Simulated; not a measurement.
# Relaxation around an H interstitial in CdP₂

An H interstitial in CdP₂, a crystal with space group Pna2₁: neutral, in a supercell of 73 atoms whose total spin moment was set to 1 μB. The atoms were relaxed with PBEsol.

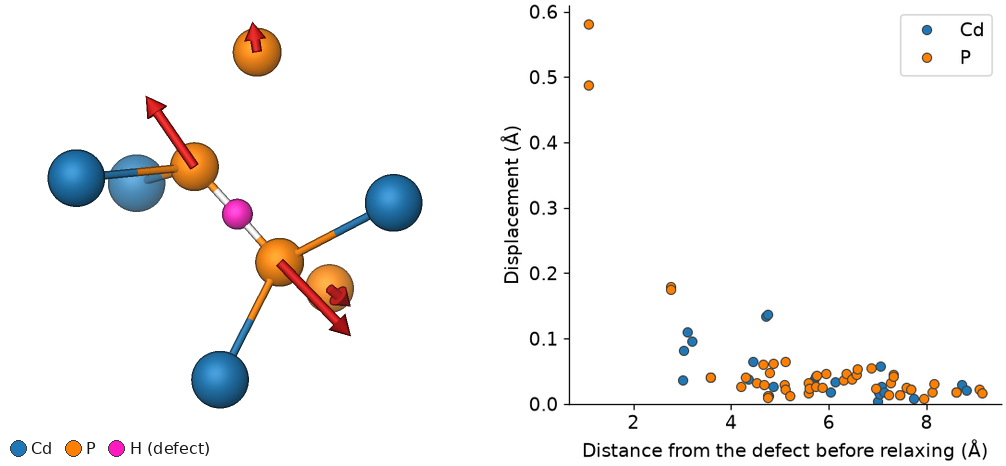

Left: the surroundings of the defect before relaxing, with arrows 3 times as long as the displacements. Right: how far each other atom moves.

The nearest neighbours of the H atom are two P. Their distance from it grows from 1.09 to 1.62 Å on average. H itself leaves the site's centre by 0.12 Å. The largest displacement of another atom is 0.58 Å; beyond 5.4 Å, half the shortest distance between a defect and its periodic image, no atom moves by more than 0.06 Å.

The run (relaxation of atoms, PBEsol, spin-polarised, Cd24P48H, 73 atoms, k-mesh 1×1×1, cutoff 420 eV) took 13 min on 4 threads of Arm Neoverse V1, shared host.
